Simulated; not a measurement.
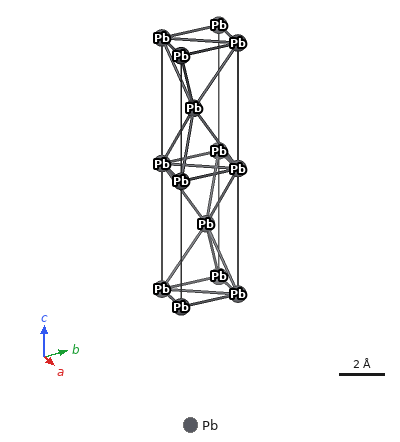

Fig. 1: The structure as given in the input (ball-and-stick view of the cell of the calculation, seen slightly off an axis).

**Run report: Pb, single-point calculation**

Pb (4 atoms in the cell), computed with DFT, PBE, plane waves, PAW, no spin polarisation.

The structure was made by swapping elements on the sites of another compound; it need not be a known phase.

Input file
```yaml
crystal:
  lattice:
    - [3.5621995427, 0.0, 0.0]
    - [-1.7810997713, 3.0849552974, 0.0]
    - [0.0, 0.0, 11.6238699821]
  atoms:
    - { symbol: Pb, position: [0.0, 0.0, 0.0] }
    - { symbol: Pb, position: [0.3333333333, 0.6666666667, 0.25] }
    - { symbol: Pb, position: [0.0, 0.0, 0.5] }
    - { symbol: Pb, position: [0.6666666667, 0.3333333333, 0.75] }
basis:
  ecutwfc: 420
kpoints:
  mp_grid: { grid: [12, 12, 4] }
hamiltonian:
  xc: pbe
scf:
  occupations: { method: gaussian, width: 0.1 }
  convergence: { dr2_threshold: 1.0e-05 }
  initial_density: { chi_scale: 0.0 }
  mixing: { preconditioner: ldos }
output:
  forces: true
  eigenvalues: true
  stress: true
```

Hardware: 1 thread of Arm Neoverse V1, 24 GiB of memory available, shared host.

Launched with:
```bash
dft run input.yaml --threads 1 --pin off --max-ram 2560MiB --backend cpu --events-out ev --progress --plain --runs-dir out
```

Output
```
Warning: scf.convergence.dr2_threshold = 1e-5 eV is looser than this run's default, which is 1e-7 eV or tighter. The error in the forces grows as the threshold's square root, so leave the key out unless less accurate forces are enough
Warning: output.stress: scf.convergence.dr2_threshold = 1e-5 eV is looser than the 4e-10 eV advised for a printed stress (1e-10 eV for each atom of the cell: 4). What an SCF threshold leaves in a stress goes as its square root, and in the free energy as the threshold itself, and one threshold admits the most on a small cell: of the crystals measured, under no hybrid functional and no lock of the moments, on runs that ended without the residual-converged pass, on stresses that held no estimate of that error, the worst erred by over 100 MPa in a component at 1e-7 eV an atom and by under 5 at 1e-10. Set scf.convergence.dr2_threshold to 4e-10 eV or tighter. The threshold is an SCF's pass mark: one that does not reach it within its budget of iterations ends unconverged, or closes short of it on a stop that the run arms, and scf.convergence.dr2_threshold's page says what that costs each kind of run
Engine: dft, aarch64-unknown-linux-gnu
Pseudopotentials: kind: paw
Pseudopotential: Pb, paw, valence charge 14, recommended cutoff 420 eV (normal), Pb.paw
Functional definition: PBE
  parameter kappa = 0.804
  parameter beta = 0.06672455060314922
  exchange = pbe_x(kappa = kappa, mu = beta*pi^2/3)
  correlation = pbe_c(beta = beta)
Crystal: 4 atoms, lattice volume = 127.737 Å³
Basis set: ecut = 420 eV, 2445 PW (Γ), exchange–correlation on 48×48×160 points (8 copies of the dense FFT grid, shifted against one another)
Bands: 34, of which v1, the nominal top of the filled ones, is band 28 counted from 1 (27 counted from 0)
Symmetry: 24 space group operations
Space group: P63/mmc (ITA 194), of the structure as read, at distance tolerance 5.0e-5 Å
k-points: 57 of 576
Non-local potential: Pb, projectors of the file, l = 0: 2, l = 1: 2, l = 2: 2, l = 3: 2
PAW form: soft (Blöchl's): semilocal exchange-correlation on the pseudo side does not see the compensation charge
PAW one-centre angular grid: Pb, 590 points (default); XC on 64 Gauss nodes
Initial density: superposition of atomic densities (chi_scale 0, normalization cell)
Initial wavefunctions: pseudopotential atomic-orbital guess
Functional: x = pbe(κ = 0.804, μ = 0.2195149727645171), c = pbe(β = 0.06672455060314922)
SCF iter   1: F=—  HF=-47625.677321 eV  |F-HF|=—  |Δ(HF+E_count)|=         —  Δρ=7.46e-3  dr2=1.19e-1  ethr=3.10e-3  ⟨swp⟩=8.1  Hψ=9415  notcnv=0
SCF iter   2: F=—  HF=-47625.642148 eV  |F-HF|=—  |Δ(HF+E_count)|=   3.52e-2  Δρ=5.53e-3  dr2=2.54e-2  ethr=2.12e-4  ⟨swp⟩=2.2  Hψ=4273  notcnv=0  defer=76
SCF iter   3: F=—  HF=-47625.636639 eV  |F-HF|=—  |Δ(HF+E_count)|=   5.51e-3  Δρ=1.15e-3  dr2=2.22e-3  ethr=4.53e-5  ⟨swp⟩=2.0  Hψ=3722  notcnv=0  defer=76
SCF iter   4: F=—  HF=-47625.636449 eV  |F-HF|=—  |Δ(HF+E_count)|=   1.90e-4  Δρ=2.49e-4  dr2=1.13e-4  ethr=3.97e-6  ⟨swp⟩=2.1  Hψ=3241  notcnv=0  defer=76
SCF iter   5: F=-47625.636439 eV  HF=-47625.636439 eV  |F-HF|=4.02e-7  |Δ(HF+E_count)|=   9.51e-6  Δρ=2.48e-5  dr2=9.28e-7  ethr=1.79e-8  ⟨swp⟩=7.7  Hψ=10107  notcnv=0
SCF 1 converged in 5 iterations: F = -47625.636439 eV  dr2 = 9.28e-7
  greatest PAW one-centre occupation: 0.978 electrons in one spin orbital (limit 2), on the Pb atom at site 3 (counted from 0), in its partial waves of l = 2
SCF converged after 5 iterations
Free energy (F): -47625.636439 eV
Harris-Foulkes:  -47625.636439 eV  (|F-HF|=4.02e-7)
Internal energy: -47625.625672 eV  (E = F + TS)
E sigma→0 (E₀):  -47625.631055 eV
Entropy (-TS):   -0.010767 eV (-2.692 meV/atom)
Fermi energy:    10.269637 eV
--- Per-component energies (eV) ---
  E_band       = -186.824312
  E_kinetic    = 1153.350217
  E_local      = -4197.429956  (includes V_loc(G=0)·N_el)
  E_nonlocal   = 1398.082169
  E_hartree    = 1663.002140
  E_xc         = -882.207776
  E_vxc        = -528.721275  (∫ρ·V_xc dr)
  E_paw        = -41621.767508  (= ΣΔE_a)
  E_vpaw       = -1338.181228  (= ΣTr[D̂ρ^β])
  E_aug_tail   = 0.000201  (compensation charges beyond the density's cutoff)
  E_ewald      = -5138.655159
  E_smearing   = -0.010767  (= −TS)
  E_closure    = -0.000000  (closes the sum)
  Σ components = -47625.636439   (vs F -47625.636439, Δ=0.00e0)
--- Forces (eV/Å), atoms counted from 1 ---
  atom   1  Pb    -0.00000000    -0.00000000     0.00000000
  atom   2  Pb    -0.00000000     0.00000000     0.00000000
  atom   3  Pb    -0.00000000     0.00000000     0.00000000
  atom   4  Pb     0.00000000    -0.00000000     0.00000000
  max |Σ_I F_I| component: 9.25e-18 eV/Å
--- Stress (GPa, compression-positive) ---
        0.014065       0.000000       0.000000
        0.000000       0.014065      -0.000000
        0.000000      -0.000000       0.005796
  P = ⅓ Tr σ = 0.0113 GPa (0.113 kbar)
--- Band table (eV; the first three rows and the last of 57) ---
  k-point 0: bands = ["-6.8522", "-6.8396", "-6.8359", "-6.8334", "-6.8280", "-6.8280", "-6.8278", "-6.8278", "-6.8060", "-6.8060", "-6.7984", "-6.7984", "-6.7334", "-6.7334", "-6.6856", "-6.6856", "-6.6608", "-6.6608", "-6.6039", "-6.6039", "-1.1932", "-0.0653", "-0.0591", "2.1499", "6.2615", "10.8935", "10.8984", "15.4938", "15.4938", "16.2446", "16.2446", "16.2833", "16.2833", "17.1887"]
  k-point 1: bands = ["-6.8508", "-6.8425", "-6.8344", "-6.8333", "-6.8252", "-6.8252", "-6.8240", "-6.8240", "-6.8100", "-6.8100", "-6.8032", "-6.8032", "-6.7280", "-6.7280", "-6.6981", "-6.6981", "-6.6458", "-6.6458", "-6.6094", "-6.6094", "-1.1218", "-0.5527", "0.5465", "1.8591", "6.7061", "9.2385", "12.7007", "15.5485", "15.5485", "15.9545", "15.9545", "16.3580", "16.5951", "16.5951"]
  k-point 2: bands = ["-6.8471", "-6.8471", "-6.8334", "-6.8334", "-6.8183", "-6.8183", "-6.8183", "-6.8183", "-6.8140", "-6.8140", "-6.8140", "-6.8140", "-6.7148", "-6.7148", "-6.7148", "-6.7148", "-6.6248", "-6.6248", "-6.6248", "-6.6248", "-0.9078", "-0.9078", "1.2279", "1.2279", "7.7969", "7.7969", "14.5814", "14.5814", "15.7073", "15.7073", "15.7073", "15.7073", "16.8959", "16.8959"]
  k-point 56: bands = ["-6.8854", "-6.8854", "-6.8317", "-6.8317", "-6.7624", "-6.7624", "-6.7607", "-6.7607", "-6.7269", "-6.7269", "-6.7250", "-6.7250", "-6.6906", "-6.6906", "-6.6798", "-6.6798", "-6.6178", "-6.6178", "-6.6009", "-6.6009", "3.0420", "3.0420", "3.0450", "3.0450", "7.7120", "7.7120", "8.5152", "8.5152", "9.2283", "9.2283", "9.5053", "9.5053", "13.0913", "13.0913"]
```

Summary

| quantity | value |
| --- | --- |
| outcome | converged |
| space group (tolerance 0.01 Å) | P6₃/mmc (194) |
| electrons treated | 56 |
| free energy | −47625.6364 eV |
| Fermi energy | 10.270 eV |
| gap on the k-point mesh | none (metallic) |
| pressure | 0.01 GPa |
| largest force (length of the vector) | under 0.001 eV/Å |
| wall time | 15 s |
| peak memory | 0.41 GiB |

Remarks

Settings chosen away from the usual ones: scf.convergence.dr2_threshold set to 1e-05; scf.initial_density.chi_scale set to 0.0; scf.mixing.preconditioner set to ldos. These settings are looser than, or depart from, a standard set-up, so the numbers are not reference values for this system. The program warns: the SCF threshold is loose for the printed forces; the SCF threshold is looser than advised for the printed stress. Spin–orbit coupling is left out, which matters for Pb.
